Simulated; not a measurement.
# MgO (Fm-3m), small polaron or free hole

Question: is an added hole in MgO (Fm-3m) a free carrier or a small polaron? The trial puts it on one O atom. The model is a cell of 128 host atoms; several levels of theory are compared, with their cost.

Method: plane-wave PAW DFT, PBE0 form with 0.31 exact exchange; relaxation of all atoms of a supercell at fixed charge in a uniform background.

In doubt: the hybrid run may have settled on a false gap or state, so the values of those runs are not to be relied on.

### 1. Set-up

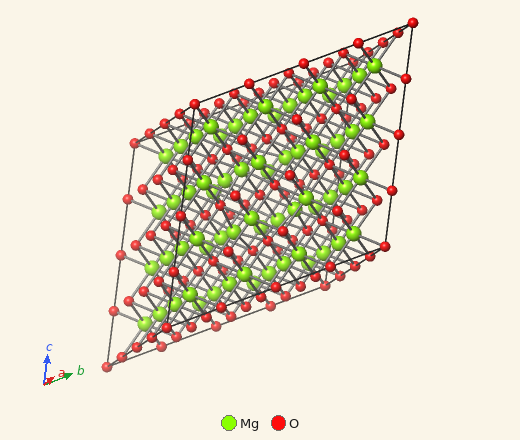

The starting structure, seen slightly off an axis (magnesium green, oxygen red). Bonds to atoms that aren't drawn are left out. Some periodic images of atoms are drawn too.

The cell holds 128 atoms: 64 Mg and 64 O. Cell: a = 11.919 Å, b = 11.919 Å, c = 11.919 Å, α = 60.0°, β = 60.0°, γ = 60.0°. It derives from MgO (space group Fm-3m). Nearest the centre at fractional (0.375, 0.625, 0.375): O52 at 0.00 Å, Mg61 at 2.36 Å, Mg59 at 2.36 Å, Mg83 at 2.36 Å, Mg85 at 2.36 Å, Mg91 at 2.36 Å, Mg53 at 2.36 Å, O50 at 2.98 Å. The cell carries charge +1.

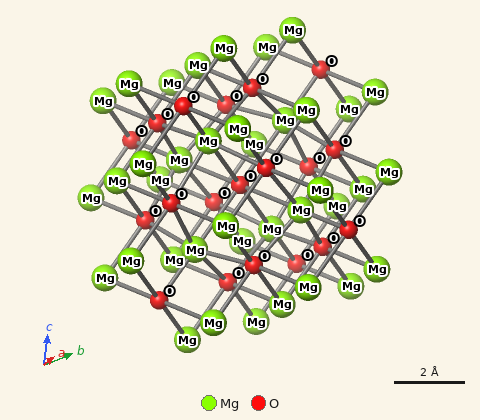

The atoms within 5 Å of the centre.

The host's dielectric constants go in as inputs: 3.23 for the electrons alone, 10.09 with the ions, from a response run on this crystal (DFPT, PBEsol) at that run's own cell.

The cell's shortest repeat is 11.9 Å.

The centre named in tables marks the trial (one O atom), and distances without another origin count from it. The distances above are those of the displaced start.

### 2. Relaxation with the hole, PBE0 (α = 0.31)

A share of exact exchange removes much of the self-interaction that would spread the carrier over the cell. Its share α is set to 1/ε∞ of the host. A carrier doesn't trap itself from the perfect lattice, where equivalent sites compete, so the atoms around the trial site start displaced and the spin starts there. The total moment is locked to that of one carrier.

File qp1_M1_trap.hrelax/input.yaml:

```yaml
crystal:
  lattice:
    - [0.0, 8.42811522, 8.42811522]
    - [8.42811522, 0.0, 8.42811522]
    - [8.42811522, 8.42811522, 0.0]
  atoms:
    - { symbol: Mg, position: [0.0, 0.0, 0.0] }
    - { symbol: O, position: [0.125, 0.125, 0.125] }
    - { symbol: Mg, position: [0.0, 0.0, 0.25] }
[... 1 atom line left out ...]
    - { symbol: Mg, position: [0.0, 0.0, 0.5] }
[... 8 atom lines left out ...]
    - { symbol: O, position: [0.125, 0.375, 0.625] }
[... 5 atom lines left out ...]
    - { symbol: O, position: [0.125, 0.625, 0.375] }
    - { symbol: Mg, position: [0.0, 0.5, 0.5] }
    - { symbol: O, position: [0.125, 0.625, 0.625] }
[... 3 atom lines left out ...]
    - { symbol: O, position: [0.125, 0.875, 0.125] }
    - { symbol: Mg, position: [0.0, 0.75, 0.25] }
    - { symbol: O, position: [0.125, 0.875, 0.375] }
    - { symbol: Mg, position: [0.0, 0.75, 0.5] }
    - { symbol: O, position: [0.125, 0.875, 0.625] }
    - { symbol: Mg, position: [0.0, 0.75, 0.75] }
[... 1 atom line left out ...]
    - { symbol: Mg, position: [0.25, 0.0, 0.0] }
[... 1 atom line left out ...]
    - { symbol: Mg, position: [0.25, 0.0, 0.25] }
[... 8 atom lines left out ...]
    - { symbol: O, position: [0.375, 0.375, 0.375] }
[... 1 atom line left out ...]
    - { symbol: O, position: [0.375, 0.375, 0.625] }
[... 3 atom lines left out ...]
    - { symbol: O, position: [0.375, 0.625, 0.125] }
    - { symbol: Mg, position: [0.25, 0.5, 0.25] }
    - { symbol: O, position: [0.375, 0.625, 0.375], spin: 1.0 }
    - { symbol: Mg, position: [0.235169, 0.485169, 0.514831] }
    - { symbol: O, position: [0.375, 0.625, 0.625] }
    - { symbol: Mg, position: [0.25, 0.5, 0.75] }
[... 1 atom line left out ...]
    - { symbol: Mg, position: [0.25, 0.75, 0.0] }
    - { symbol: O, position: [0.375, 0.875, 0.125] }
    - { symbol: Mg, position: [0.235169, 0.764831, 0.235169] }
    - { symbol: O, position: [0.375, 0.875, 0.375] }
    - { symbol: Mg, position: [0.235169, 0.764831, 0.514831] }
[... 5 atom lines left out ...]
    - { symbol: Mg, position: [0.5, 0.0, 0.25] }
[... 6 atom lines left out ...]
    - { symbol: O, position: [0.625, 0.375, 0.125] }
[... 1 atom line left out ...]
    - { symbol: O, position: [0.625, 0.375, 0.375] }
    - { symbol: Mg, position: [0.5, 0.25, 0.5] }
    - { symbol: O, position: [0.625, 0.375, 0.625] }
[... 2 atom lines left out ...]
    - { symbol: Mg, position: [0.5, 0.5, 0.0] }
    - { symbol: O, position: [0.625, 0.625, 0.125] }
    - { symbol: Mg, position: [0.514831, 0.485169, 0.235169] }
    - { symbol: O, position: [0.625, 0.625, 0.375] }
    - { symbol: Mg, position: [0.514831, 0.485169, 0.514831] }
[... 3 atom lines left out ...]
    - { symbol: Mg, position: [0.5, 0.75, 0.0] }
    - { symbol: O, position: [0.625, 0.875, 0.125] }
    - { symbol: Mg, position: [0.514831, 0.764831, 0.235169] }
[... 1 atom line left out ...]
    - { symbol: Mg, position: [0.5, 0.75, 0.5] }
[... 19 atom lines left out ...]
    - { symbol: Mg, position: [0.75, 0.5, 0.0] }
[... 1 atom line left out ...]
    - { symbol: Mg, position: [0.75, 0.5, 0.25] }
[... 5 atom lines left out ...]
    - { symbol: Mg, position: [0.75, 0.75, 0.0] }
[... 1 atom line left out ...]
    - { symbol: Mg, position: [0.75, 0.75, 0.25] }
[... 4 atom lines left out ...]
    - { symbol: O, position: [0.875, 0.875, 0.875] }
  host:
    repeats: [4, 4, 4]
    atoms:
      - { symbol: Mg, position: [0.0, 0.0, 0.0] }
      - { symbol: O, position: [0.5, 0.5, 0.5] }
total_charge: 1
basis:
  ecutwfc: 420
  xc_grid: 2
hamiltonian:
  xc: { preset: pbe0, exx: 0.31 }
kpoints:
  mp_grid: { grid: [1, 1, 1] }
magnetization:
  spin_polarized: true
  initial_magnetization: 1
  spin_locking: { lock_magnetization: hard }
scf:
  occupations: { method: fixed }
  max_iter: 100
output:
  forces: true
  charged_corrections:
    epsilon: 3.23
    static_epsilon: 10.09
    defect_position: [0.375, 0.625, 0.375]
relax:
  f_tol: 0.03
  max_steps: 45
  random_displacement: { amplitude: 0.02, seed: 3829 }
checkpoint:
  write: "../qp1_M1_trap.hrelax.run"
  compress: false
  write_wavefunctions: true
  write_every: 100000
```

Run with:

```bash
> dft run input.yaml --threads 10 --pin off --max-ram 65945MiB --backend cuda --events-out ev --progress --plain --runs-dir out
```

Numbers of over 12 decimals in the logs are rounded to 6 here.

Log:

```text
[... repeated set-up lines and file paths are left out, and long positions are rounded to six places ...]
Engine: dft, x86_64-unknown-linux-gnu
Pseudopotentials: kind: paw
Pseudopotential: Mg, paw, valence charge 10, recommended cutoff 420 eV (normal), Mg.paw
Pseudopotential: O, paw, valence charge 6, recommended cutoff 420 eV (normal), O.paw
Functional definition: unnamed
  parameter a_1 = 0.31
  exchange = (1 - a_1)*pbe_x + a_1*exact_x
  correlation = pbe_c
davidson cushion auto → on  (no smearing: the cushion is to keep the highest requested band from converging to the state above it; pin scf.eigensolver.cushion to override)
device memory: the entry about to start is reckoned to put 7.2 GiB on a device that reports 78.6 GiB free
GPU FFT provider: cuFFT
GPU libraries: cuBLAS 13.8.2, cuFFT 12.4.0, cuSOLVER 12.3.4
Crystal: 128 atoms, lattice volume = 1197.351 Å³
Basis set: ecut = 420 eV, 23409 PW (Γ), exchange–correlation on 160×160×160 points (8 copies of the dense FFT grid, shifted against one another)
Bands: 640, of which v1, the nominal top of the filled ones, is band 512 counted from 1 (511 counted from 0)
Symmetry: 1 space group operations
k-points: 1
Non-local potential: Mg, projectors of the file, l = 0: 3, l = 1: 2, l = 2: 1
Non-local potential: O, projectors of the file, l = 0: 2, l = 1: 2, l = 2: 1
PAW form: soft (Blöchl's): semilocal exchange-correlation on the pseudo side does not see the compensation charge
PAW frozen core: Mg, regenerated for the run's functional, and the local potential with it (the file was generated under x = pbe(κ = 0.804, μ = 0.219515), c = pbe(β = 0.066725))
PAW frozen core: O, regenerated for the run's functional, and the local potential with it (the file was generated under x = pbe(κ = 0.804, μ = 0.219515), c = pbe(β = 0.066725))
PAW one-centre angular grid: Mg, 110 points (default); XC on 64 Gauss nodes
PAW one-centre angular grid: O, 110 points (default); XC on 64 Gauss nodes
Initial density: superposition of atomic densities (chi_scale 0.1, normalization cell, long waves kept (reshape's long-wave potential 0.15 eV rms))
Starting moments: Σ|m| = 1 μB on 1 of 128 sites
Initial wavefunctions: pseudopotential atomic-orbital guess
GPU buffer pool allocated for 512000 grid points (all kernels)
GPU transforms: local potential and band sums: pruned to the plane-wave sphere, on 80×80×80
Functional: x = pbe(κ = 0.804, μ = 0.219515), c = pbe(β = 0.066725), warm-up for x = 0.69 pbe(κ = 0.804, μ = 0.219515) + 0.31 exact, c = pbe(β = 0.066725)
iter 1 solved again at ethr=4.09e-3 eV; its pass at ethr=1.00e-1 eV (dr2=4.18e1 eV) is discarded
SCF iter   1: F=—  HF=-159633.392683 eV  |F-HF|=—  |Δ(HF+E_count)|=         —  Δρ=3.87e-2 (↑3.78e-2 ↓3.87e-2)  dr2=4.15e1  dr2_m=2.91e-1  M=1.000 μB ∫|m|=1.105 μB  β_m=0.30  ethr=4.09e-3  ⟨swp⟩=7.0  Hψ=7467  notcnv=0
preconditioner: auto → none  [insulator: Δε(μ)=0.010 eV  Ē_g=15.657 eV  n_scr=338 (ndim 8)  ℏωp=24.3 eV  f_vac=0.000]
SCF iter   2: F=—  HF=-159627.978731 eV  |F-HF|=—  |Δ(HF+E_count)|=    5.41e0  Δρ=2.81e-2 (↑2.37e-2 ↓2.81e-2)  dr2=1.89e1  dr2_m=5.46e-1  M=1.000 μB ∫|m|=1.145 μB  β_m=0.41  ethr=4.06e-3  ⟨swp⟩=3.0  Hψ=2895  notcnv=0
SCF iter   3: F=—  HF=-159629.382763 eV  |F-HF|=—  |Δ(HF+E_count)|=    1.40e0  Δρ=1.88e-2 (↑1.57e-2 ↓1.88e-2)  dr2=1.28e1  dr2_m=2.02e-1  M=1.000 μB ∫|m|=1.116 μB  β_m=0.42  ethr=1.85e-3  ⟨swp⟩=3.0  Hψ=2887  notcnv=0
iter 4 solved again at ethr=1.01e-4 eV; its pass at ethr=1.25e-3 eV (dr2=1.04e0 eV) is discarded
SCF iter   4: F=—  HF=-159629.057305 eV  |F-HF|=—  |Δ(HF+E_count)|=   3.25e-1  Δρ=7.69e-3 (↑2.95e-3 ↓7.69e-3)  dr2=1.03e0  dr2_m=1.31e-1  M=1.000 μB ∫|m|=1.122 μB  β_m=0.55  ethr=1.01e-4  ⟨swp⟩=2.0  Hψ=5711  notcnv=0
SCF iter   5: F=—  HF=-159629.115913 eV  |F-HF|=—  |Δ(HF+E_count)|=   5.86e-2  Δρ=1.07e-2 (↑2.06e-3 ↓1.07e-2)  dr2=1.05e0  dr2_m=2.82e-1  M=1.000 μB ∫|m|=1.119 μB  β_m=0.44  ethr=1.01e-4  ⟨swp⟩=4.0  Hψ=3112  notcnv=0
SCF iter   6: F=—  HF=-159629.154379 eV  |F-HF|=—  |Δ(HF+E_count)|=   3.85e-2  Δρ=3.61e-3 (↑1.37e-3 ↓3.61e-3)  dr2=3.64e-1  dr2_m=2.63e-2  M=1.000 μB ∫|m|=1.109 μB  β_m=0.35  ethr=1.01e-4  ⟨swp⟩=3.0  Hψ=2869  notcnv=0
SCF iter   7: F=—  HF=-159629.112348 eV  |F-HF|=—  |Δ(HF+E_count)|=   4.20e-2  Δρ=2.59e-3 (↑4.94e-4 ↓2.59e-3)  dr2=5.86e-2  dr2_m=1.88e-2  M=1.000 μB ∫|m|=1.109 μB  β_m=0.39  ethr=3.56e-5  ⟨swp⟩=3.0  Hψ=2830  notcnv=0
SCF iter   8: F=—  HF=-159629.110811 eV  |F-HF|=—  |Δ(HF+E_count)|=   1.54e-3  Δρ=2.57e-3 (↑2.93e-4 ↓2.57e-3)  dr2=4.02e-2  dr2_m=1.94e-2  M=1.000 μB ∫|m|=1.110 μB  β_m=0.38  ethr=5.73e-6  ⟨swp⟩=3.0  Hψ=3016  notcnv=0
SCF iter   9: F=—  HF=-159629.111497 eV  |F-HF|=—  |Δ(HF+E_count)|=   6.86e-4  Δρ=2.14e-3 (↑1.64e-4 ↓2.14e-3)  dr2=2.73e-2  dr2_m=1.39e-2  M=1.000 μB ∫|m|=1.109 μB  β_m=0.58  ethr=3.93e-6  ⟨swp⟩=3.0  Hψ=2818  notcnv=0
SCF iter  10: F=—  HF=-159629.114217 eV  |F-HF|=—  |Δ(HF+E_count)|=   2.72e-3  Δρ=1.15e-3 (↑2.13e-4 ↓1.15e-3)  dr2=1.12e-2  dr2_m=3.86e-3  M=1.000 μB ∫|m|=1.108 μB  β_m=0.47  ethr=2.67e-6  ⟨swp⟩=3.0  Hψ=2937  notcnv=0
SCF iter  11: F=—  HF=-159629.113440 eV  |F-HF|=—  |Δ(HF+E_count)|=   7.77e-4  Δρ=1.06e-3 (↑1.22e-4 ↓1.06e-3)  dr2=6.47e-3  dr2_m=3.44e-3  M=1.000 μB ∫|m|=1.108 μB  β_m=0.41  ethr=1.10e-6  ⟨swp⟩=3.0  Hψ=2958  notcnv=0
SCF iter  12: F=—  HF=-159629.113919 eV  |F-HF|=—  |Δ(HF+E_count)|=   4.79e-4  Δρ=7.24e-4 (↑7.81e-5 ↓7.24e-4)  dr2=2.94e-3  dr2_m=1.66e-3  M=1.000 μB ∫|m|=1.108 μB  β_m=0.14  ethr=6.32e-7  ⟨swp⟩=3.0  Hψ=2911  notcnv=0
SCF iter  13: F=—  HF=-159629.114235 eV  |F-HF|=—  |Δ(HF+E_count)|=   3.15e-4  Δρ=4.37e-4 (↑8.02e-5 ↓4.37e-4)  dr2=5.51e-4  dr2_m=6.72e-4  M=1.000 μB ∫|m|=1.108 μB  β_m=0.61  ethr=2.87e-7  ⟨swp⟩=3.0  Hψ=3064  notcnv=0
SCF iter  14: F=—  HF=-159629.114988 eV  |F-HF|=—  |Δ(HF+E_count)|=   7.53e-4  Δρ=7.02e-4 (↑1.13e-4 ↓7.02e-4)  dr2=3.40e-3  dr2_m=1.41e-3  M=1.000 μB ∫|m|=1.109 μB  β_m=0.69  ethr=5.39e-8  ⟨swp⟩=4.0  Hψ=3488  notcnv=0  recentre
SCF iter  15: F=—  HF=-159629.115261 eV  |F-HF|=—  |Δ(HF+E_count)|=   2.73e-4  Δρ=7.92e-4 (↑7.95e-5 ↓7.92e-4)  dr2=3.40e-3  dr2_m=1.80e-3  M=1.000 μB ∫|m|=1.109 μB  β_m=0.40  ethr=5.39e-8  ⟨swp⟩=4.0  Hψ=3507  notcnv=0
SCF iter  16: F=—  HF=-159629.115606 eV  |F-HF|=—  |Δ(HF+E_count)|=   3.45e-4  Δρ=6.56e-4 (↑6.50e-5 ↓6.56e-4)  dr2=1.80e-3  dr2_m=1.29e-3  M=1.000 μB ∫|m|=1.108 μB  β_m=0.79  ethr=5.39e-8  ⟨swp⟩=4.0  Hψ=3558  notcnv=0
SCF iter  17: F=—  HF=-159629.115373 eV  |F-HF|=—  |Δ(HF+E_count)|=   2.33e-4  Δρ=7.63e-4 (↑1.26e-4 ↓7.63e-4)  dr2=3.98e-3  dr2_m=1.65e-3  M=1.000 μB ∫|m|=1.109 μB  β_m=0.38  ethr=5.39e-8  ⟨swp⟩=4.0  Hψ=3715  notcnv=0
[...]
[... the SCF cycles and remarks between the steps are left out from here to the last step ...]
relax step   2: F+E_penalty+E_count = -159667.85830506 eV  Δ(F+E_penalty+E_count) = -1.025e0 eV  max|allowed force component| = 1.400e0 eV/Å  Δτ_max = 0.0863 Å  (9 SCF iters, dr2 threshold 1.00e-4 eV, accepted)
relax step   3: F+E_penalty+E_count = -159668.30321187 eV  Δ(F+E_penalty+E_count) = -4.449e-1 eV  max|allowed force component| = 2.471e-1 eV/Å  Δτ_max = 0.1631 Å  (17 SCF iters, dr2 threshold 1.00e-4 eV, accepted)
relax step   4: F+E_penalty+E_count = -159668.38447474 eV  Δ(F+E_penalty+E_count) = -8.126e-2 eV  max|allowed force component| = 1.312e-1 eV/Å  Δτ_max = 0.0402 Å  (17 SCF iters, dr2 threshold 3.82e-6 eV, accepted)
relax step   5: F+E_penalty+E_count = -159668.39279507 eV  Δ(F+E_penalty+E_count) = -8.320e-3 eV  max|allowed force component| = 2.938e-2 eV/Å  Δτ_max = 0.0108 Å  (12 SCF iters, dr2 threshold 1.08e-6 eV, accepted)
iter 1 solved again at ethr=4.98e-12 eV; its pass at ethr=1.00e-1 eV (dr2=5.09e-8 eV) is discarded
SCF iter   1: F=—  HF=-159668.392795 eV  |F-HF|=—  |Δ(HF+E_count)|=         —  Δρ=2.30e-6 (↑1.18e-6 ↓2.30e-6)  dr2=5.42e-8  dr2_m=2.26e-8  M=1.000 μB ∫|m|=1.317 μB  β_m=0.30  ethr=1.23e-11 (applied; sched 4.98e-12)  ⟨swp⟩=11.5  Hψ=6293  notcnv=0  reapply=2
SCF iter   2: F=-159668.392795 eV  HF=-159668.392795 eV  |F-HF|=5.97e-9  |Δ(HF+E_count)|=   2.71e-9  Δρ=1.73e-6 (↑1.17e-6 ↓1.73e-6)  dr2=2.00e-8  dr2_m=1.53e-8  M=1.000 μB ∫|m|=1.317 μB  ethr=2.32e-11 (applied; sched 4.43e-12)  ⟨swp⟩=6.5  Hψ=2918  notcnv=0
SCF 22 converged in 2 iterations: F = -159668.392795 eV  dr2 = 2.00e-8
  Residual-converged pass: ⟨swp⟩=2.0  Hψ=1742  notcnv=0  max |occ|·‖R‖ = 6.1e-6 eV (tolerance 6.7e-6 eV)  dr2=1.99e-8  dr2_m=1.53e-8  dr2_onsite=3.98e-9  max |Δocc| = 0.0e0
hybrid outer 1: dexx = +2.933e-8 eV, tail = 7.86e-8 eV
SCF iter   1: F=—  HF=-159668.392795 eV  |F-HF|=—  |Δ(HF+E_count)|=         —  Δρ=1.94e-6 (↑1.28e-6 ↓1.94e-6)  dr2=2.23e-8  dr2_m=1.88e-8  M=1.000 μB ∫|m|=1.317 μB  β_m=0.30  ethr=8.14e-11  ⟨swp⟩=6.5  Hψ=4397  notcnv=0  reapply=2
SCF iter   2: F=-159668.392795 eV  HF=-159668.392795 eV  |F-HF|=1.92e-9  |Δ(HF+E_count)|=   6.93e-9  Δρ=1.56e-6 (↑9.55e-7 ↓1.56e-6)  dr2=1.32e-8  dr2_m=1.20e-8  M=1.000 μB ∫|m|=1.317 μB  ethr=2.28e-11 (applied; sched 1.68e-12)  ⟨swp⟩=6.5  Hψ=2870  notcnv=0
SCF 23 converged in 2 iterations: F = -159668.392795 eV  dr2 = 1.32e-8
hybrid outer 2: dexx = +1.938e-8 eV, tail = 5.61e-8 eV, Δε = 1.67e-5 eV (about 2.97e-5 eV left of the loop's levels), ΔF = 4.50e-5 eV/Å (tail 1.87e-3)
the filled states extend beyond the cell (their overlap across the Brillouin zone is 0.004, against 0 in a metal and nearly 1 for localised states). With one k-point a hybrid's gap, moments and forces can then be wrong. [...]
this state was not tested for a lower state beside it, because the functional holds exact exchange (a hybrid, or Hartree-Fock), whose exchange loop this test does not read (fock_operator); [...]
relax step   6: F+E_penalty+E_count = -159668.39279514 eV  Δ(F+E_penalty+E_count) = -6.877e-8 eV  max|allowed force component| = 2.942e-2 eV/Å  Δτ_max = 0.0000 Å  (4 SCF iters, accepted)
hybrid SCF converged: 2 outer / 4 inner (+0 warm-up), last move |dexx| = 1.94e-8 eV, tail = 5.61e-8 eV
Magnetization: 1.0000 μB (512.0000 up, 511.0000 down)
Absolute magnetization: 1.3185 μB (∫|ρ↑−ρ↓|, with the PAW one-centre terms)
Spin contamination: 0.0012 ħ² per cell (⟨S²⟩ above its minimum at these occupations)
Per-site moments (μB) at R_I (Å): [(-0.000383822, 0.868692), (0.016092, 0.868789), (-0.000402626, 0.868609), [... 125 left out ...]
Free energy (F): -159668.392795 eV
Harris-Foulkes:  -159668.392795 eV  (|F-HF|=1.92e-9)
Internal energy: -159668.392795 eV  (E = F + TS)
E sigma→0 (E₀):  -159668.392795 eV
Fermi energy:    6.048884 (↑ 6.033416, ↓ 6.048884) eV
--- Per-component energies (eV) ---
  E_band       = -23036.558343
  E_kinetic    = 16434.340743
  E_local      = -102651.995435  (includes V_loc(G=0)·N_el)
  E_nonlocal   = 9013.896723
  E_hartree    = 35576.242020
  E_xc         = -4830.478806
  E_vxc        = -6187.467084  (∫ρ·V_xc dr)
  E_exx        = -6203.311352  (= α·E_x^exact, valence–valence)
  E_paw        = -24522.159626  (= ΣΔE_a)
  E_vpaw       = 1608.645904  (= ΣTr[D̂ρ^β])
  E_aug_tail   = 0.159625  (compensation charges beyond the density's cutoff)
  E_ewald      = -82480.348518
  E_core_change = -4.738169  (= ΣΔE_core)
  E_smearing   = -0.000000  (= −TS)
  E_closure    = -0.000000  (closes the sum)
  E_deformation_potential = 18.326143  (in the stress; not in F)
  Σ components = -159668.392795   (vs F -159668.392795, Δ=0.00e0)
--- Forces (eV/Å), atoms counted from 1 ---
  atom   1  Mg    -0.00467403     0.00713899    -0.00240315
  atom   2  O      0.00982009     0.00584255     0.00838174
  [... 19 atoms left out ...]
  atom  22  O      0.01376575     0.01089704     0.00762727
  [... 29 atoms left out ...]
  atom  52  O      0.01345803     0.01069724     0.01128694
  atom  53  Mg    -0.01813804    -0.02235083    -0.00665697
  [... 4 atoms left out ...]
  atom  58  O      0.00954991     0.00917283     0.01522145
  atom  59  Mg    -0.01759667    -0.00709811    -0.01841596
  atom  60  O     -0.00418958    -0.00957874    -0.00630702
  atom  61  Mg    -0.00860290    -0.00106974    -0.00088397
  [... 21 atoms left out ...]
  atom  83  Mg    -0.00540042    -0.01679495    -0.01466279
  [... 1 atom left out ...]
  atom  85  Mg     0.00050358    -0.00973563     0.00252576
  [... 5 atoms left out ...]
  atom  91  Mg     0.00146902     0.00096962    -0.00686245
  [... 37 atoms left out ...]
  max |Σ_I F_I| component: 3.89e-5 eV/Å
--- Charged-cell corrections in eV (Makov–Payne, q = +1.000 e, ε = 10.090) ---
  F (periodic)     = -159668.392795  (uncorrected; the corrections below are reported, never added to it)
  E_corr1          = +0.194087  (monopole, q²α_M/2εL)
  F Makov-Payne    = -159668.198708  (F + E_corr1; no measured alignment; for a localised charge, not one spread in a band: unchecked)
  no potential alignment in this run, which stands beside a crystal: run the host's input off dft write-host-input, and read the two finished runs by dft place-levels (neither reads a slab, a wire or a sheet, whose cell leaves a vacuum)
--- Band table (eV) ---
  k-point 0 ↑: bands = ["-71.6248", "-71.6220", "-71.6219", "-71.6216", [... 573 left out ...] "20.4568", "20.4569", "21.1708", "21.1710"]
  k-point 0 ↓: bands = ["-71.6253", "-71.6226", "-71.6224", "-71.6221", [... 573 left out ...] "20.4500", "20.4500", "21.1768", "21.1772"]
  guard bands above this table: 59 of the run's 640 bands. The solve was not asked for them (output.publish_guard_bands: true or output.eigenvalues: true publishes all)
--- Relaxed structure (6 steps of the walk, 6 accepted, 0 SCFs on fresh bases) ---
  F+E_penalty+E_count = -159668.39279514 eV   max|allowed force component| = 2.942e-2 eV/Å
  atoms:
    - { symbol: Mg, position: [6.837250671034781e-5, -6.484589213913411e-5, -0.000154] }
    - { symbol: O, position: [0.125124, 0.124836, 0.124862] }
    [... 19 atoms left out ...]
    - { symbol: O, position: [0.125050, 0.624805, 0.624879] }
    [... 29 atoms left out ...]
    - { symbol: O, position: [0.375071, 0.624755, 0.374840] }
    - { symbol: Mg, position: [0.250058, 0.499748, 0.500081] }
    [... 4 atoms left out ...]
    - { symbol: O, position: [0.375054, 0.874813, 0.124832] }
    - { symbol: Mg, position: [0.250054, 0.749948, 0.249845] }
    - { symbol: O, position: [0.375092, 0.874790, 0.374850] }
    - { symbol: Mg, position: [0.249997, 0.749844, 0.499912] }
    [... 21 atoms left out ...]
    - { symbol: Mg, position: [0.500222, 0.499755, 0.249863] }
    [... 1 atom left out ...]
    - { symbol: Mg, position: [0.500121, 0.499676, 0.499947] }
    [... 5 atoms left out ...]
    - { symbol: Mg, position: [0.500125, 0.749849, 0.249748] }
    [... 37 atoms left out ...]
```

It took 2.3 min on 1 × NVIDIA H100 80GB HBM3 with 10 threads of AMD EPYC 7R13 (Zen 3), shared host; peak memory 2.8 GiB; 4.5 min of CPU time.

(Part 1 of 2 ends here.)

[Logs are printed without paths, hosts, clocks, repeated set-up lines and the standing remarks that a program may print on its own settings, such as how far it seeks lower states.]

[Hosts, paths, dates, database ids (printed as entryN), source tags and the programs' standing remarks are cut or masked in the printed files.]

[For some hosts the program warned that the k-mesh of the response run may be too coarse for force constants and the static dielectric constant; such warnings are not shown here.]
